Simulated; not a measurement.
# Run report: CH6FNSSi, geometry relaxation (part 1 of 2)

CH6FNSSi, SMILES N[SiH2]C(F)S, computed with RKS PBE-D4/def2-SVP.

The geometry: force-field start. Figures and captions count atoms from 1; the log counts them from 0 in places.

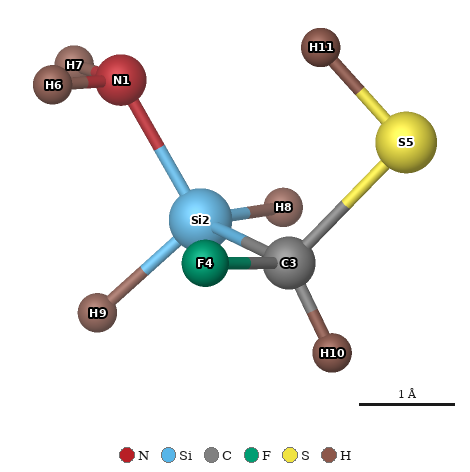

Fig. 1: The starting structure (ball-and-stick view, seen at a tilt; atoms are numbered from 1 in the order of the input).

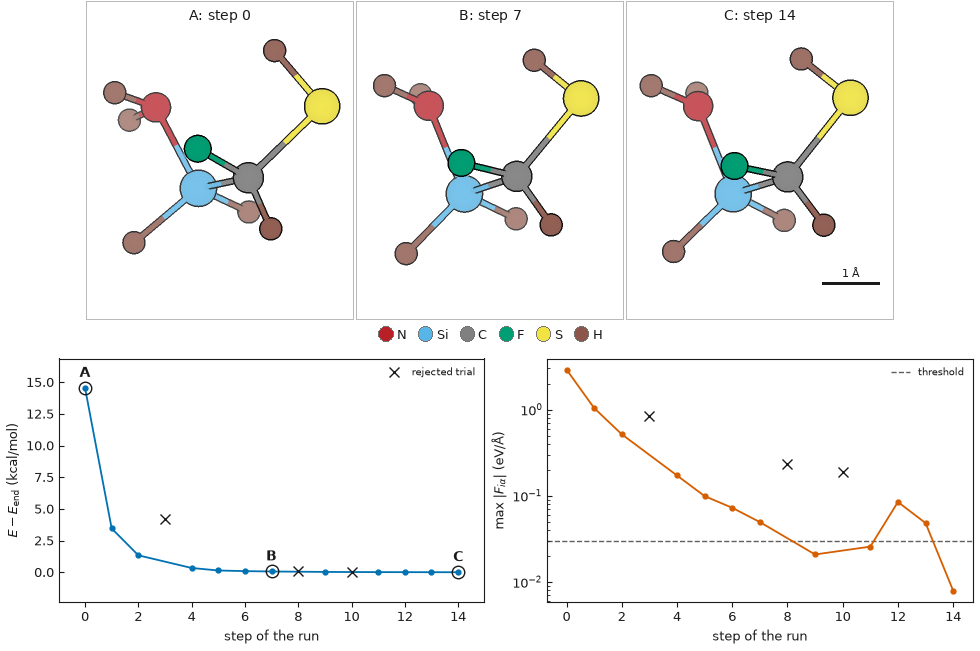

Fig. 2: Frames of the relaxation (ball-and-stick view, seen at a tilt) above the curves, on which the letters mark them (the first geometry is step 0 here and step 1 in the log).

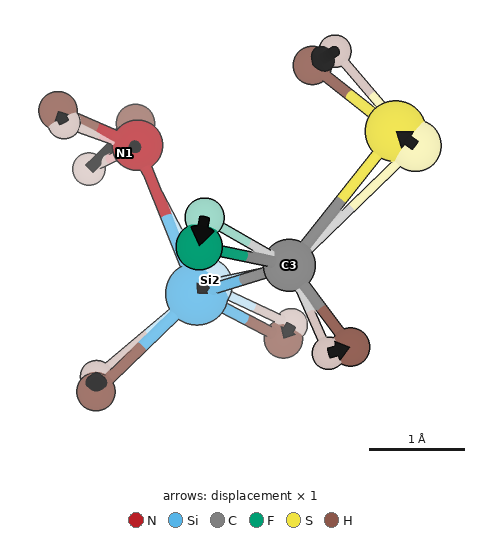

Fig. 3: Start (faint) and end (solid) with the displacements as black arrows, at true length (ball-and-stick view, seen at a tilt). The two geometries are laid on each other by the best rigid fit. The largest move after the best rigid fit is that of H7, 0.69 Å. By element the largest moves are H 0.69 Å, F 0.33 Å, S 0.26 Å, Si 0.14 Å, N 0.10 Å, C 0.06 Å. Distances before and after: Si2–C3 1.844 → 1.918 Å, N1–H6 0.966 → 1.024 Å, C3–H10 1.061 → 1.113 Å, N1–H7 1.064 → 1.022 Å. Among the angles that change: Si2–N1–H7 106.9° → 118.6°, N1–Si2–H9 103.0° → 114.2°, F4–C3–S5 104.2° → 112.8°. After 14 geometry steps the energy has fallen by 14.5 kcal/mol. Largest force component: 2.9 eV/Å at the start, 0.0079 eV/Å at the end. The line search rejected the trial steps at points 3, 8, 10 (counted from 0) and went back. (Atoms are counted from 1 in the order of the input.)

These pictures come from the run below.

Input
```yaml
crystal:
  periodic: [false, false, false]
  atoms:
    - {symbol: N, position_ang: [0.271000, 1.450800, 0.688300]}
    - {symbol: Si, position_ang: [-0.800600, 0.238700, 0.112200]}
    - {symbol: C, position_ang: [0.054300, -1.287100, -0.471900]}
    - {symbol: F, position_ang: [0.893000, -1.780900, 0.574000]}
    - {symbol: S, position_ang: [1.215400, -0.912800, -1.842600]}
    - {symbol: H, position_ang: [0.716600, 1.185800, 1.503900]}
    - {symbol: H, position_ang: [-0.329100, 2.275600, 0.989900]}
    - {symbol: H, position_ang: [-1.594800, 0.866200, -0.954600]}
    - {symbol: H, position_ang: [-1.685600, -0.023900, 1.302600]}
    - {symbol: H, position_ang: [-0.612000, -2.063200, -0.753100]}
    - {symbol: H, position_ang: [1.937200, -0.006200, -1.128300]}
basis:
  gaussian: {orbitals: def2-SVP}
hamiltonian: {xc: pbe, dispersion: d4}
relax: {f_tol: 0.03, max_steps: 200}
```

Launch command:
```bash
dft run in.yaml --threads 4 --pin off --events-out ev --progress --plain --max-ram 10444MiB
```

What the program printed
```
Functional definition: PBE
  name "PBE"
  cite "Perdew, Burke & Ernzerhof, Phys. Rev. Lett. 77, 3865 (1996) doi:10.1103/PhysRevLett.77.3865"
  parent pbe
  parameter kappa = 0.804
  parameter beta = 0.06672455060314922
  exchange = pbe_x(kappa = kappa, mu = beta*pi^2/3)
  correlation = pbe_c(beta = beta)
1227 factors; their error is unknown
mean field evaluation 1: about -24020.7708 eV, gradient 6.6e1 eV
mean field evaluation 2: about -23987.4827 eV, gradient 1.2e2 eV
mean field evaluation 4: about -24029.5756 eV, gradient 9.7e0 eV
mean field evaluation 8: about -24029.8070 eV, gradient 2.6e-1 eV
mean field evaluation 16: about -24029.7228 eV, gradient 1.4e-3 eV
mean field -24029.72279436 eV, -883.0760247616 hartree, gradient 7.0e-5 eV, S^2 0.000000; 0 other end points of the search recorded, 0 dependent functions left out
the calculation of the forces begins
reference -24029.72282803 eV, -883.0760259991 hartree; 29, 29 occupied and 79, 79 virtual orbitals, 1227 factors
relax step   1: F+E_penalty+E_count = -24029.98258206 eV  Δ(F+E_penalty+E_count) = +0.000e0 eV  max|allowed force component| = 2.916e0 eV/Å  Δτ_max = 0.0000 Å  (29 SCF iters, accepted)
these checks for a lower state are left out or cut short: starts, cluster_reference, orbital_swaps, neighbouring_geometries, increment
1227 factors; their error is unknown
mean field -24030.20358459 eV, -883.0936934765 hartree, gradient 2.5e-5 eV, S^2 0.000000; 0 other end points of the search recorded, 0 dependent functions left out
[... from here on the field's lines of each further geometry are left out, up to the last ...]
relax step   2: F+E_penalty+E_count = -24030.46334086 eV  Δ(F+E_penalty+E_count) = -4.808e-1 eV  max|allowed force component| = 1.043e0 eV/Å  Δτ_max = 0.1932 Å  (34 SCF iters, accepted)
relax step   3: F+E_penalty+E_count = -24030.55522317 eV  Δ(F+E_penalty+E_count) = -9.188e-2 eV  max|allowed force component| = 5.177e-1 eV/Å  Δτ_max = 0.1941 Å  (29 SCF iters, accepted)
relax step   4: F+E_penalty+E_count = -24030.43143106 eV  Δ(F+E_penalty+E_count) = +1.238e-1 eV  max|allowed force component| = 8.373e-1 eV/Å  Δτ_max = 0.1996 Å  (33 SCF iters, rejected (line search))
relax step   5: F+E_penalty+E_count = -24030.59860716 eV  Δ(F+E_penalty+E_count) = -4.338e-2 eV  max|allowed force component| = 1.722e-1 eV/Å  Δτ_max = 0.0969 Å  (29 SCF iters, accepted)
relax step   6: F+E_penalty+E_count = -24030.60713863 eV  Δ(F+E_penalty+E_count) = -8.531e-3 eV  max|allowed force component| = 9.924e-2 eV/Å  Δτ_max = 0.0974 Å  (29 SCF iters, accepted)
relax step   7: F+E_penalty+E_count = -24030.60935042 eV  Δ(F+E_penalty+E_count) = -2.212e-3 eV  max|allowed force component| = 7.259e-2 eV/Å  Δτ_max = 0.0474 Å  (28 SCF iters, accepted)
relax step   8: F+E_penalty+E_count = -24030.61059722 eV  Δ(F+E_penalty+E_count) = -1.247e-3 eV  max|allowed force component| = 4.958e-2 eV/Å  Δτ_max = 0.0515 Å  (27 SCF iters, accepted)
relax step   9: F+E_penalty+E_count = -24030.61038074 eV  Δ(F+E_penalty+E_count) = +2.165e-4 eV  max|allowed force component| = 2.353e-1 eV/Å  Δτ_max = 0.0733 Å  (28 SCF iters, rejected (line search))
relax step  10: F+E_penalty+E_count = -24030.61208102 eV  Δ(F+E_penalty+E_count) = -1.484e-3 eV  max|allowed force component| = 2.085e-2 eV/Å  Δτ_max = 0.0367 Å  (28 SCF iters, accepted)
relax step  11: F+E_penalty+E_count = -24030.61206897 eV  Δ(F+E_penalty+E_count) = +1.205e-5 eV  max|allowed force component| = 1.907e-1 eV/Å  Δτ_max = 0.0810 Å  (28 SCF iters, rejected (line search))
relax step  12: F+E_penalty+E_count = -24030.61277150 eV  Δ(F+E_penalty+E_count) = -6.905e-4 eV  max|allowed force component| = 2.573e-2 eV/Å  Δτ_max = 0.0397 Å  (28 SCF iters, accepted)
relax step  13: F+E_penalty+E_count = -24030.61284449 eV  Δ(F+E_penalty+E_count) = -7.300e-5 eV  max|allowed force component| = 8.474e-2 eV/Å  Δτ_max = 0.0409 Å  (28 SCF iters, accepted)
relax step  14: F+E_penalty+E_count = -24030.61300329 eV  Δ(F+E_penalty+E_count) = -1.588e-4 eV  max|allowed force component| = 4.832e-2 eV/Å  Δτ_max = 0.0061 Å  (30 SCF iters, accepted)
the calculation of the forces begins
reference -24030.34994007 eV, -883.0990719414 hartree; 29, 29 occupied and 79, 79 virtual orbitals, 1227 factors
relax step  15: F+E_penalty+E_count = -24030.61315485 eV  Δ(F+E_penalty+E_count) = -1.516e-4 eV  max|allowed force component| = 7.931e-3 eV/Å  Δτ_max = 0.0087 Å  (30 SCF iters, accepted)
1227 factors; their error is unknown
mean field evaluation 128: about -24030.4313 eV, gradient 1.8e-1 eV
mean field -24030.34990705 eV, -883.0990707279 hartree, gradient 2.1e-5 eV, S^2 0.000000; 1 other end points of the search recorded, 0 dependent functions left out
the calculation of the forces begins
reference -24030.34994007 eV, -883.0990719414 hartree; 29, 29 occupied and 79, 79 virtual orbitals, 1227 factors
Total energy: -24030.61318787 eV, -883.1087461197 hartree
Atom 0 at     0.327880     1.377564     0.665785 Å, force     0.000227     0.003423     0.005573 eV/Å
Atom 1 at    -0.879258     0.191960     0.208204 Å, force     0.001734     0.003546     0.000045 eV/Å
Atom 2 at     0.088876    -1.328035    -0.448349 Å, force    -0.007931     0.001468    -0.004095 eV/Å
Atom 3 at     0.640998    -1.983206     0.669052 Å, force     0.004683    -0.001788     0.002697 eV/Å
Atom 4 at     1.343782    -0.794017    -1.641519 Å, force     0.004216     0.000078    -0.000244 eV/Å
Atom 5 at     0.814033     1.267506     1.559889 Å, force    -0.001990    -0.000502    -0.002955 eV/Å
Atom 6 at     0.135221     2.365580     0.487152 Å, force    -0.000252    -0.001039    -0.001622 eV/Å
Atom 7 at    -1.719074     0.806440    -0.873871 Å, force    -0.000300     0.000128     0.000313 eV/Å
Atom 8 at    -1.750632    -0.273987     1.346615 Å, force     0.001297    -0.000595     0.000663 eV/Å
Atom 9 at    -0.555346    -2.055690    -0.990195 Å, force    -0.001271    -0.003477    -0.001299 eV/Å
Atom 10 at     1.618921     0.368885    -0.962363 Å, force    -0.000413    -0.001241     0.000925 eV/Å
Dipole moment:    -0.192715     0.503138     0.192734 e Å
```

Trajectory as extended XYZ (Å, eV, eV/Å), 15 frames, from step=1 to step=15
```
11
Properties=species:S:1:pos:R:3:forces:R:3 step=1 energy=-24029.98258
N     0.2710    1.4508    0.6883   -1.1548   2.5616  -1.8218
Si   -0.8006    0.2387    0.1122   -1.2541   0.6079   0.9037
C     0.0543   -1.2871   -0.4719    2.9160   0.5175   0.6236
F     0.8930   -1.7809    0.5740   -0.7282   0.0000   0.2021
S     1.2154   -0.9128   -1.8426   -0.3516  -0.1980  -0.5071
H     0.7166    1.1858    1.5039    1.6750  -0.9196   2.5812
H    -0.3291    2.2756    0.9899    0.8527  -0.8100  -0.6080
H    -1.5948    0.8662   -0.9546   -0.3701   0.0173  -0.5142
H    -1.6856   -0.0239    1.3026   -0.3805  -0.6050  -0.1205
H    -0.6120   -2.0632   -0.7531   -1.0507  -1.3137  -0.8166
H     1.9372   -0.0062   -1.1283   -0.1537   0.1420   0.0776
11
Properties=species:S:1:pos:R:3:forces:R:3 step=2 energy=-24030.46334
N     0.3339    1.4428    0.6730   -0.5879   1.0431  -0.0843
Si   -0.8291    0.2484    0.1617   -0.7708  -0.0058   0.2817
C     0.0920   -1.2727   -0.4410    0.9669  -0.3754   0.2561
F     0.8003   -1.8152    0.6766   -0.3142   0.1836  -0.4188
S     1.2248   -0.8931   -1.8299   -0.0278   0.0625   0.4629
H     0.8007    1.1898    1.5369    0.4127  -0.2070   0.4877
H    -0.1763    2.3335    0.8869    0.5677  -0.4945  -0.2856
H    -1.6290    0.8172   -0.9662   -0.0688   0.0762  -0.0666
H    -1.7904   -0.1798    1.2701    0.1419  -0.0247  -0.1978
H    -0.5866   -2.0530   -0.8166   -0.2411  -0.2618  -0.1905
H     1.8250    0.1252   -1.1312   -0.0786   0.0038  -0.2448
11
Properties=species:S:1:pos:R:3:forces:R:3 step=3 energy=-24030.55522
N     0.3591    1.4048    0.6643   -0.4127   0.5177   0.3294
Si   -0.8670    0.2372    0.1805   -0.1399  -0.1035  -0.0138
C     0.0971   -1.2925   -0.4169    0.3459  -0.2812   0.0338
F     0.7387   -1.8551    0.7214   -0.2055   0.1615  -0.3165
S     1.2762   -0.8840   -1.7505    0.0626   0.3812   0.4114
H     0.8287    1.1656    1.5512    0.0013   0.0090  -0.1748
H    -0.0460    2.3570    0.7867    0.3706  -0.4518  -0.1268
H    -1.6610    0.8195   -0.9568    0.0309   0.0431   0.0683
H    -1.8256   -0.2308    1.2634    0.1180   0.0818  -0.0689
H    -0.5707   -2.0728   -0.8570    0.1021   0.0839   0.0471
H     1.7359    0.2942   -1.1659   -0.2734  -0.4417  -0.1891
```

The run behind this (11 atoms in its input) took 11 s (wall time) on 4 threads of Intel Xeon 6975P-C. The host was shared, and the program was a development build.
